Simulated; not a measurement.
**GeH2+ (doublet): one geometry, many settings at distance Ge1–H2 = 2.877 Å**

What do other methods and options give for GeH2+ (doublet) at this geometry, and how long do they take?

Method: the settings change from run to run; program: unnamed code, Gaussian basis.

20 further runs of the same task are left out: 2 for a known fault of the program, 15 that didn't finish, 3 set aside as unsound or not needed.

## (1) The geometry

The geometry derives from a PBE0/def2-TZVP stationary point (not a proven minimum). One bond is set to the value named and the two fragments are kept rigid. No spin-orbit coupling is included. The filled d shell of Ge may be among the frozen orbitals whatever the setting's name suggests; the logs give the count.

3 atoms, charge 1, spin multiplicity 2.

Atoms are counted from 1 here; the program's logs count them from 0.

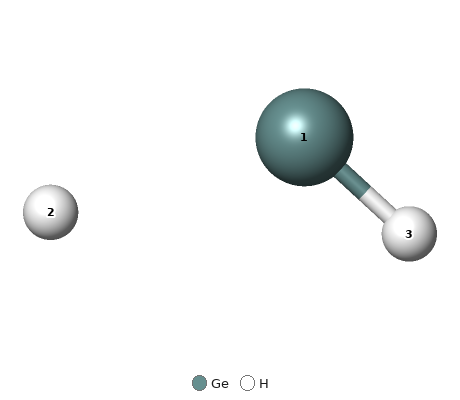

The structure; germanium teal, hydrogen white; atoms are numbered from 1 in the order of the file.

As a file:

```xyz
3

Ge    0.00000   -0.02948    0.01557
H     0.00000    1.38919   -2.48733
H     0.00000    0.73564    1.36543
```

## (2) CISD/cc-pVTZ

in.yaml

```yaml
crystal:
  periodic: [false, false, false]
  atoms:
    - {symbol: Ge, position_ang: [0.000000, -0.029484, 0.015567]}
    - {symbol: H, position_ang: [0.000000, 1.389192, -2.487329]}
    - {symbol: H, position_ang: [0.000000, 0.735636, 1.365429]}
basis:
  gaussian: {orbitals: cc-pVTZ}
total_charge: 1
magnetization: {spin_polarized: false, initial_magnetization: 1}
correlation: {active_space: {ras: {orbitals: [2, 1, 54], electrons: 5, max_holes: 2, max_particles: 2}, fixed_orbitals: true}}
```

On the command line:

```sh
$ dft run in.yaml --threads 1 --pin off --events-out ev --progress --plain --max-ram 2393MiB
```

Log:

```text
Functional definition: HF
  name "HF"
  cite "Fock, Z. Phys. 61, 126 (1930) doi:10.1007/BF01340294"
  parent pbe
  exchange = exact_x
  correlation = 0
424 factors; integrals over basis functions are off by at most 1.5e-3 eV
mean field evaluation 1: about -56493.8522 eV, gradient 8.8e0 eV
mean field evaluation 2: about -56493.8513 eV, gradient 8.8e0 eV
mean field evaluation 4: about -56495.3318 eV, gradient 2.0e0 eV
mean field evaluation 8: about -56495.3611 eV, gradient 4.7e-1 eV
mean field -56495.36729623 eV, -2076.1664542012 hartree, gradient 5.5e-6 eV, S^2 0.750000; 0 other end points of the search recorded, 0 dependent functions left out
reference -56495.36729623 eV, -2076.1664542012 hartree; 17, 16 occupied and 54, 55 virtual orbitals, 424 factors
state -56497.67170705 eV, -2076.2511397369 hartree
Total energy: -56497.67170705 eV, -2076.2511397369 hartree
```

Run time: 4.1 s. Hardware: 1 thread of AMD EPYC, shared host.

From the report: 18,039 determinants.

## (3) CCSD(T) on UHF/aug-cc-pVDZ

in.yaml

```yaml
crystal:
  periodic: [false, false, false]
  atoms:
    - {symbol: Ge, position_ang: [0.000000, -0.029484, 0.015567]}
    - {symbol: H, position_ang: [0.000000, 1.389192, -2.487329]}
    - {symbol: H, position_ang: [0.000000, 0.735636, 1.365429]}
basis:
  gaussian: {orbitals: aug-cc-pVDZ}
total_charge: 1
magnetization: {spin_polarized: true, initial_magnetization: 1}
correlation: {method: ccsd_t, electrons: outside_noble_gas, diis_vectors: 1}
```

Launched as before.

Log, shortened:

```text
Functional definition: HF
  name "HF"
  cite "Fock, Z. Phys. 61, 126 (1930) doi:10.1007/BF01340294"
  parent pbe
[...]
576 factors; integrals over basis functions are off by at most 8.1e-4 eV
[...]
mean field -56493.48996648 eV, -2076.0974636054 hartree, gradient 2.1e-6 eV, S^2 0.830566; 10 other end points of the search recorded, 0 dependent functions left out
determinant -56493.48996648 eV, -2076.0974636054 hartree, with singles and doubles -56495.59994544 eV, -2076.1750039019 hartree
determinant -56491.86811380 eV, -2076.0378616188 hartree, with singles and doubles -56493.41732444 eV, -2076.0947940597 hartree
determinant -56491.30526644 eV, -2076.0171773597 hartree, with singles and doubles -56493.01969510 eV, -2076.0801814510 hartree
determinant -56491.17993099 eV, -2076.0125713667 hartree, with singles and doubles -56492.88835294 eV, -2076.0753547155 hartree
determinant -56491.16220767 eV, -2076.0119200468 hartree, with singles and doubles -56492.83926208 eV, -2076.0735506596 hartree
determinant -56491.06622923 eV, -2076.0083929043 hartree, with singles and doubles -56492.77016247 eV, -2076.0710112957 hartree
14 core orbitals not correlated: weight in the atoms' cores, before any rotation towards them, 1.000 or more for the frozen orbitals, at most 0.000 for the correlated occupied ones
reference -56493.48996648 eV, -2076.0974636054 hartree; 3, 2 occupied and 37, 38 virtual orbitals, 576 factors
second order -1.48002187 eV of doubles, -0.00000000 eV of singles
cycle   1  -2.10330323 eV  change   -4.3e-2 eV  update   1.2e-2
[...]
cycle  22  -2.10821201 eV  change   -2.0e-6 eV  update   2.8e-6
perturbative correction -0.03034587 eV, -0.0011151902 hartree
Total energy: -56495.62852436 eV, -2076.1760541580 hartree
```

Run time: 12 s. Hardware: 1 thread of AMD EPYC, shared host.

From the report: ⟨S²⟩ of the determinant 0.831 (pure doublet: 0.75); correlation -2.1386 eV; T1 0.041; largest double amplitude 0.07.

## (4) MRCISD+Q(relaxed)(5,6)/cc-pVDZ

in.yaml

```yaml
crystal:
  periodic: [false, false, false]
  atoms:
    - {symbol: Ge, position_ang: [0.000000, -0.029484, 0.015567]}
    - {symbol: H, position_ang: [0.000000, 1.389192, -2.487329]}
    - {symbol: H, position_ang: [0.000000, 0.735636, 1.365429]}
basis:
  gaussian: {orbitals: cc-pVDZ}
total_charge: 1
magnetization: {spin_polarized: false, initial_magnetization: 1}
hamiltonian: {pseudopotentials: {relativity: none}}
correlation: {method: fic_mrcisd_q_relaxed, electrons: outside_noble_gas, active_space: {window: {electrons: 5, orbitals: 6}, states: [{multiplicity: 2, weights: [1, 0.5, 1, 0.5]}]}}
```

Launched as before.

Log:

```text
Functional definition: HF
  name "HF"
  cite "Fock, Z. Phys. 61, 126 (1930) doi:10.1007/BF01340294"
  parent pbe
  exchange = exact_x
  correlation = 0
685 factors; integrals over basis functions are off by at most 1.2e-7 eV
mean field evaluation 1: about -56491.9819 eV, gradient 7.6e0 eV
mean field evaluation 2: about -56491.9878 eV, gradient 7.6e0 eV
mean field evaluation 4: about -56493.3767 eV, gradient 1.5e0 eV
mean field evaluation 8: about -56493.3977 eV, gradient 2.1e-1 eV
mean field -56493.39894072 eV, -2076.0941184705 hartree, gradient 3.2e-6 eV, S^2 0.750000; 0 other end points of the search recorded, 0 dependent functions left out
reference -56493.39894072 eV, -2076.0941184705 hartree; 17, 16 occupied and 20, 21 virtual orbitals, 685 factors
state -56494.40653818 eV, -2076.1311469939 hartree
state -56492.45530583 eV, -2076.0594405279 hartree
state -56492.38516091 eV, -2076.0568627494 hartree
state -56491.03048302 eV, -2076.0070792554 hartree
contracted CI cycle   1: correlation 0.00000000 eV, 0.0000000000 hartree, residual 7.16e0 eV
contracted CI cycle   2: correlation -1.04543399 eV, -0.0384189904 hartree, residual 1.63e0 eV
contracted CI cycle   3: correlation -1.09546966 eV, -0.0402577674 hartree, residual 5.51e-1 eV
contracted CI cycle   4: correlation -1.10178792 eV, -0.0404899593 hartree, residual 2.30e-1 eV
contracted CI cycle   5: correlation -1.10287497 eV, -0.0405299077 hartree, residual 9.18e-2 eV
contracted CI cycle   6: correlation -1.10306585 eV, -0.0405369223 hartree, residual 3.64e-2 eV
contracted CI cycle   7: correlation -1.10310326 eV, -0.0405382971 hartree, residual 1.69e-2 eV
contracted CI cycle   8: correlation -1.10311326 eV, -0.0405386646 hartree, residual 1.02e-2 eV
contracted CI cycle   9: correlation -1.10311730 eV, -0.0405388131 hartree, residual 7.16e-3 eV
contracted CI cycle  10: correlation -1.10311864 eV, -0.0405388622 hartree, residual 3.52e-3 eV
contracted CI cycle  11: correlation -1.10311891 eV, -0.0405388723 hartree, residual 1.41e-3 eV
contracted CI cycle  12: correlation -1.10311895 eV, -0.0405388739 hartree, residual 5.79e-4 eV
state -56494.40653818 eV, -2076.1311469939 hartree; corrected -56495.54099688 eV, -2076.1728375822 hartree
contracted CI cycle   1: correlation 0.00000000 eV, 0.0000000000 hartree, residual 6.43e0 eV
contracted CI cycle   2: correlation -0.97396999 eV, -0.0357927370 hartree, residual 1.41e0 eV
contracted CI cycle   3: correlation -1.02056190 eV, -0.0375049582 hartree, residual 5.54e-1 eV
contracted CI cycle   4: correlation -1.02733777 eV, -0.0377539666 hartree, residual 3.07e-1 eV
contracted CI cycle   5: correlation -1.02942171 eV, -0.0378305501 hartree, residual 1.43e-1 eV
contracted CI cycle   6: correlation -1.03022904 eV, -0.0378602190 hartree, residual 1.07e-1 eV
contracted CI cycle   7: correlation -1.02574214 eV, -0.0376953285 hartree, residual 9.87e-1 eV
contracted CI cycle   8: correlation -1.02986630 eV, -0.0378468884 hartree, residual 8.05e-2 eV
contracted CI cycle   9: correlation -1.03003875 eV, -0.0378532258 hartree, residual 3.57e-2 eV
contracted CI cycle  10: correlation -1.03007046 eV, -0.0378543913 hartree, residual 1.58e-2 eV
contracted CI cycle  11: correlation -1.03007735 eV, -0.0378546445 hartree, residual 9.33e-3 eV
contracted CI cycle  12: correlation -1.03007923 eV, -0.0378547135 hartree, residual 5.52e-3 eV
contracted CI cycle  13: correlation -1.03008009 eV, -0.0378547452 hartree, residual 2.88e-3 eV
contracted CI cycle  14: correlation -1.03008060 eV, -0.0378547638 hartree, residual 4.52e-3 eV
contracted CI cycle  15: correlation -1.03007997 eV, -0.0378547406 hartree, residual 2.76e-3 eV
contracted CI cycle  16: correlation -1.03008013 eV, -0.0378547465 hartree, residual 9.50e-4 eV
state -56492.45530583 eV, -2076.0594405279 hartree; corrected -56493.51877790 eV, -2076.0985224054 hartree
contracted CI cycle   1: correlation -0.00000000 eV, -0.0000000000 hartree, residual 6.37e0 eV
contracted CI cycle   2: correlation -0.94623704 eV, -0.0347735699 hartree, residual 1.35e0 eV
contracted CI cycle   3: correlation -0.98457253 eV, -0.0361823733 hartree, residual 5.08e-1 eV
contracted CI cycle   4: correlation -0.98990091 eV, -0.0363781875 hartree, residual 1.76e-1 eV
contracted CI cycle   5: correlation -0.99061535 eV, -0.0364044427 hartree, residual 7.39e-2 eV
contracted CI cycle   6: correlation -0.99076729 eV, -0.0364100265 hartree, residual 3.90e-2 eV
contracted CI cycle   7: correlation -0.99081859 eV, -0.0364119117 hartree, residual 2.44e-2 eV
contracted CI cycle   8: correlation -0.99084222 eV, -0.0364127800 hartree, residual 1.71e-2 eV
contracted CI cycle   9: correlation -0.99085331 eV, -0.0364131876 hartree, residual 1.07e-2 eV
contracted CI cycle  10: correlation -0.99085666 eV, -0.0364133105 hartree, residual 5.06e-3 eV
contracted CI cycle  11: correlation -0.99085728 eV, -0.0364133334 hartree, residual 1.90e-3 eV
contracted CI cycle  12: correlation -0.99085737 eV, -0.0364133368 hartree, residual 7.80e-4 eV
state -56492.38516091 eV, -2076.0568627494 hartree; corrected -56493.40415624 eV, -2076.0943101372 hartree
contracted CI cycle   1: correlation -0.00000000 eV, -0.0000000000 hartree, residual 6.29e0 eV
contracted CI cycle   2: correlation -1.06026691 eV, -0.0389640902 hartree, residual 1.35e0 eV
contracted CI cycle   3: correlation -1.10305005 eV, -0.0405363416 hartree, residual 5.21e-1 eV
contracted CI cycle   4: correlation -1.10931270 eV, -0.0407664898 hartree, residual 1.98e-1 eV
contracted CI cycle   5: correlation -1.11104530 eV, -0.0408301617 hartree, residual 1.57e-1 eV
contracted CI cycle   6: correlation -1.11406702 eV, -0.0409412079 hartree, residual 3.66e-1 eV
contracted CI cycle   7: correlation -1.10558879 eV, -0.0406296387 hartree, residual 3.88e-1 eV
contracted CI cycle   8: correlation -1.10848911 eV, -0.0407362235 hartree, residual 1.53e-1 eV
contracted CI cycle   9: correlation -1.10906526 eV, -0.0407573966 hartree, residual 6.44e-2 eV
contracted CI cycle  10: correlation -1.10917696 eV, -0.0407615013 hartree, residual 2.64e-2 eV
contracted CI cycle  11: correlation -1.10919408 eV, -0.0407621306 hartree, residual 1.09e-2 eV
contracted CI cycle  12: correlation -1.10919738 eV, -0.0407622520 hartree, residual 4.79e-3 eV
contracted CI cycle  13: correlation -1.10919809 eV, -0.0407622778 hartree, residual 2.67e-3 eV
contracted CI cycle  14: correlation -1.10919842 eV, -0.0407622899 hartree, residual 2.54e-3 eV
contracted CI cycle  15: correlation -1.10919908 eV, -0.0407623143 hartree, residual 5.17e-3 eV
contracted CI cycle  16: correlation -1.10919732 eV, -0.0407622496 hartree, residual 5.42e-3 eV
contracted CI cycle  17: correlation -1.10919789 eV, -0.0407622708 hartree, residual 1.76e-3 eV
contracted CI cycle  18: correlation -1.10919797 eV, -0.0407622737 hartree, residual 8.08e-4 eV
state -56491.03048302 eV, -2076.0070792554 hartree; corrected -56492.18052005 eV, -2076.0493423367 hartree
Total energy: -56493.93160070 eV, -2076.1136933635 hartree
```

Run time: 8 s. Hardware: 1 thread of AMD EPYC, shared host.

From the report: 150 determinants; active occupations (of the averaged states) 1.95, 1.41, 0.92, 0.51, 0.17, 0.03.

## (5) CISD/6-31G

in.yaml

```yaml
crystal:
  periodic: [false, false, false]
  atoms:
    - {symbol: Ge, position_ang: [0.000000, -0.029484, 0.015567]}
    - {symbol: H, position_ang: [0.000000, 1.389192, -2.487329]}
    - {symbol: H, position_ang: [0.000000, 0.735636, 1.365429]}
basis:
  gaussian: {orbitals: 6-31G}
total_charge: 1
magnetization: {spin_polarized: false, initial_magnetization: 1}
correlation: {active_space: {ras: {orbitals: [16, 1, 16], electrons: 33, max_holes: 2, max_particles: 2}, fixed_orbitals: true}}
scf: {lower_state_search: light}
```

Same command.

Log:

```text
Functional definition: HF
  name "HF"
  cite "Fock, Z. Phys. 61, 126 (1930) doi:10.1007/BF01340294"
  parent pbe
  exchange = exact_x
  correlation = 0
317 factors; integrals over basis functions are off by at most 5.9e-4 eV
mean field evaluation 1: about -56483.5685 eV, gradient 7.6e0 eV
mean field evaluation 2: about -56483.5785 eV, gradient 7.6e0 eV
mean field evaluation 4: about -56484.9303 eV, gradient 1.9e0 eV
mean field evaluation 8: about -56484.9423 eV, gradient 5.8e-1 eV
mean field -56484.95332269 eV, -2075.7837477325 hartree, gradient 2.0e-6 eV, S^2 0.750000; 0 other end points of the search recorded, 0 dependent functions left out
reference -56484.95332269 eV, -2075.7837477325 hartree; 17, 16 occupied and 16, 17 virtual orbitals, 317 factors
state -56491.08389373 eV, -2076.0090420627 hartree
Total energy: -56491.08389373 eV, -2076.0090420627 hartree
```

Run time: 62 s. Hardware: 1 thread of AMD EPYC, shared host.

From the report: 89,273 determinants.

## (6) The runs in one table

Where basis and cores are those of an earlier FCI/aug-cc-pVDZ run (-56495.6408 eV), and the state is the same kind, the miss against it is given.

| level | correlated | functions | energy (eV) | from FCI (meV) | time |
| --- | --- | --- | --- | --- | --- |
| CISD/cc-pVTZ | outside noble gas | 71 | -56497.6717 |  | 4.1 s |
| CCSD(T) on UHF/aug-cc-pVDZ | outside noble gas | 54 | -56495.6285 | 12.2 | 12 s |
| MRCISD+Q(relaxed)(5,6)/cc-pVDZ (mean of several states) | outside noble gas | 37 | -56493.9316 |  | 8 s |
| CISD/6-31G | all | 33 | -56491.0839 |  | 62 s |

## (7) Outcome

| quantity | value |
| --- | --- |
| runs | 4 |
| quickest | CISD/cc-pVTZ, 4.1 s |
| slowest | CISD/6-31G, 62 s |

What this shows: Total energies in different bases, with other cores or another treatment of relativity can't be set against each other. CISD/6-31G took 15 times as long as CISD/cc-pVTZ; the jobs differ in more than the method.
